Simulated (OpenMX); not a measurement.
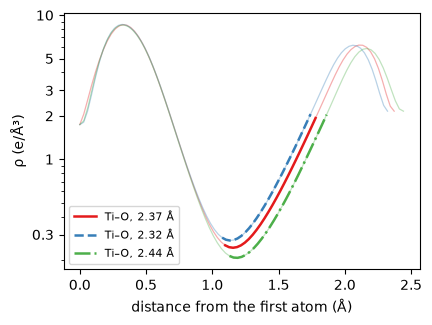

The picture shows: TiO. Valence pseudo-density along straight lines between neighbouring atoms. Thin, pale parts lie inside the atomic spheres.

Space group P1; changed on purpose from its base cell (atoms moved at random by about 0.05 A); computed pressure about −37 GPa in this cell.

Theory: OpenMX Kohn-Sham DFT of a periodic cell, PBE, OpenMX 2013 PBE set (OpenMX 3.8.5).

Core electrons are replaced by pseudopotentials, and the valence fields are smoothed inside the atomic spheres.

Input file:

```
System.CurrrentDirectory             ./
System.Name                          TiO
DATA.PATH                            ./DFT_DATA13
level.of.stdout                      1
level.of.fileout                     1
Species.Number                       2
<Definition.of.Atomic.Species
  Ti  Ti7.0-s3p2d1           Ti_PBE13
  O   O6.0-s2p2d1            O_PBE13
Definition.of.Atomic.Species>

Atoms.Number                         2
Atoms.SpeciesAndCoordinates.Unit     FRAC
<Atoms.SpeciesAndCoordinates
    1  Ti    0.6707080000    0.3531750000   -0.0076250000   6.000  6.000
    2  O     0.0021350000   -0.0039480000    0.4996580000   3.000  3.000
Atoms.SpeciesAndCoordinates>

Atoms.UnitVectors.Unit               Ang
<Atoms.UnitVectors
     3.0310000000    0.0000000000    0.0000000000
    -1.5155000000    2.6249229989    0.0000000000
     0.0000000000    0.0000000000    3.2377000000
Atoms.UnitVectors>

scf.XcType                           GGA-PBE
scf.SpinPolarization                 off
scf.ElectronicTemperature            580.226
scf.energycutoff                     350.0
scf.maxIter                          100
scf.EigenvalueSolver                 band
scf.Kgrid                            7 7 5
scf.Mixing.Type                      rmm-diisk
scf.Init.Mixing.Weight               0.05
scf.Min.Mixing.Weight                0.001
scf.Max.Mixing.Weight                0.3
scf.Mixing.History                   25
scf.Mixing.StartPulay                8
scf.criterion                        1.0e-8
scf.stress.tensor                    on
MD.Type                              nomd
```

Run with:

```sh
openmx TiO.dat -nt 1 > TiO.std
```

Below, planes, directions and counts refer to the conventional cell (a = 3.03 Å, b = 3.03 Å, c = 3.24 Å, α = 90.00°, β = 90.00°, γ = 120.00°).

Q: What can be read from the curves?

A: Ti–O (2.37 Å): ρ at the midpoint is about 0.25 e/Å³.
Ti–O (2.32 Å): ρ is about 0.27 e/Å³ halfway.
Ti–O (2.44 Å): ρ at the midpoint is about 0.21 e/Å³.

Cost: the PBE single point behind this (2 atoms in its input) needed 53 s of wall time on one thread of Arm Neoverse V1. The host was shared with other jobs.
